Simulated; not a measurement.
# Counting the atoms in a cell of LaPd₂Ge₂

LaPd₂Ge₂, tetragonal, space group I4/mmm (No. 139), with a = 4.276 Å and c = 9.998 Å. Cell and atoms were relaxed with PBEsol with D3(BJ) dispersion.

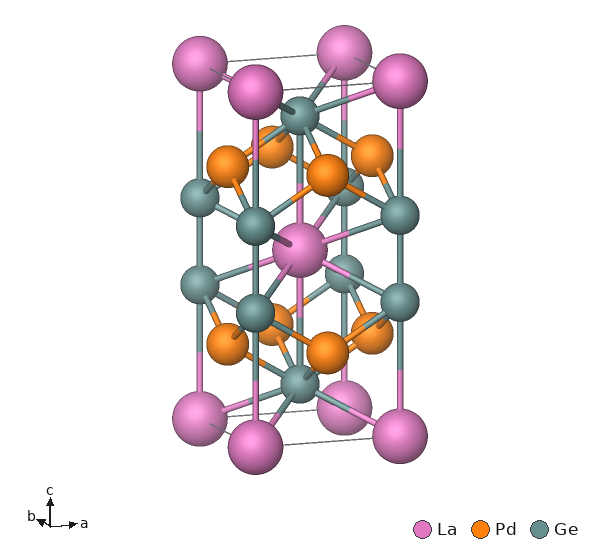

The picture shows more atoms than one cell owns: a corner is shared by eight cells, an edge by four and a face by two. That gives:

| element | place | drawn | share of each | atoms |
| --- | --- | --- | --- | --- |
| La | at a corner | 8 | 1/8 | 1 |
| La | inside | 1 | 1 | 1 |
| Pd | on a face | 8 | 1/2 | 4 |
| Ge | on an edge | 8 | 1/4 | 2 |
| Ge | inside | 2 | 1 | 2 |

So the cell holds 2 La, 4 Pd and 4 Ge, which is two formula units of LaPd₂Ge₂.

Its volume is 182.78 Å³ and the atoms in it weigh 994.01 u, so the density is 994.01 × 1.6605 / 182.78 = 9.03 g/cm³.

Measured cost: 32 s on 8 threads of Arm Neoverse V1, shared host (cell relaxation, PBEsol+D3(BJ), LaGe2Pd2, 5 atoms, k-mesh 10×10×10, cutoff 420 eV).
